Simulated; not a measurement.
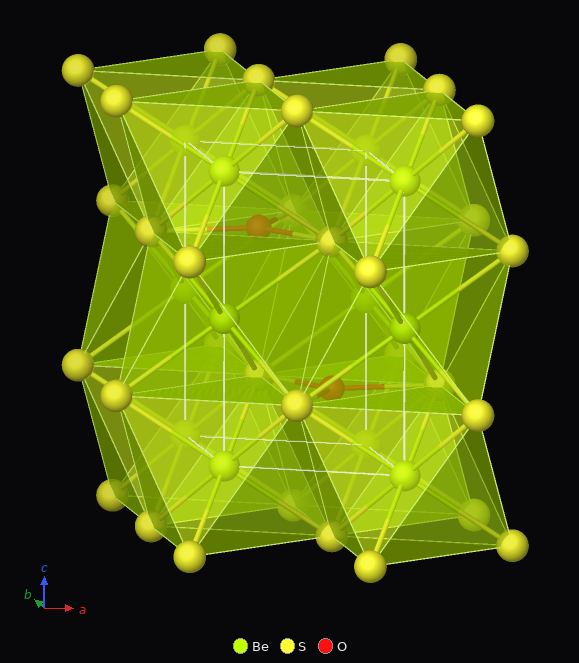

The image is a polyhedral drawing of a crystal, viewed slightly off an axis. Lines trace the edges of the conventional unit cell. Some neighbours outside the box are added. Cell: a = 3.70 Å, b = 3.70 Å, c = 5.81 Å, α = 90.00°, β = 90.00°, γ = 120.00°.

Origin of the cell: a structure type filled with these elements by a generator (whether the compound takes this form wasn't checked). Earlier steps of the study may have refined or changed the cell and positions. It went into a calculation with the program.

### Characterise what is shown.

Its composition is BeSO. It belongs to space group P6_3/mmc (No. 194) and has a primitive hexagonal lattice. In terms of structure types, this is ZrBeSi type. The cell holds 6 atoms (2 Be, 2 S, 2 O), Z = 2. Taking every contact within bonding distance, one finds Be 6, S 9 and O 3.

Level of theory and settings: DFT PBE, scalar-relativistic, plane waves, PAW, plane waves up to 420 eV, 12×12×8 k-mesh, Gaussian smearing of 0.1 eV, no spin polarisation.

### Does it come out as a metal, or with a gap?

A metal: bands cross the Fermi level.

### How are the electrons shared out in a Bader analysis?

Be +1.46 e; S -0.64 e; O -0.83 e.

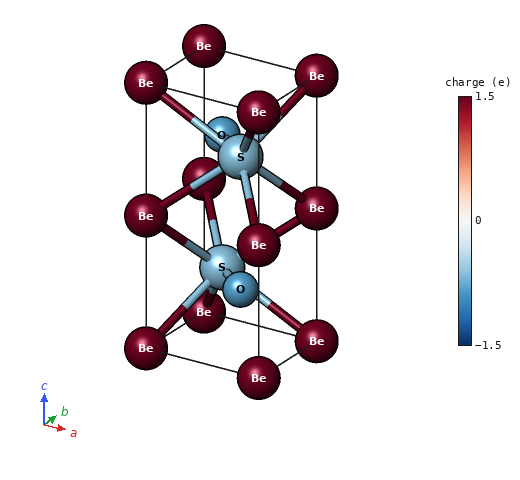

The atoms coloured by those charges. The run's cell of 6 atoms is drawn.

### Do the forces and the stress vanish for this geometry?

Yes. All forces vanish to within 0.01 eV/Å. The pressure is 0.0 GPa, close to zero.

Run time: the PBE single point behind this (6 atoms in its input) took 63 s of wall time on one thread of Arm Neoverse V2, with a peak memory of 0.45 GiB. Command: `dft run input.yaml --threads 1 --pin off --max-ram 2560MiB --backend cpu --events-out ev --progress --plain --runs-dir out`. The host was shared, so the time is rough. The program was a development build.
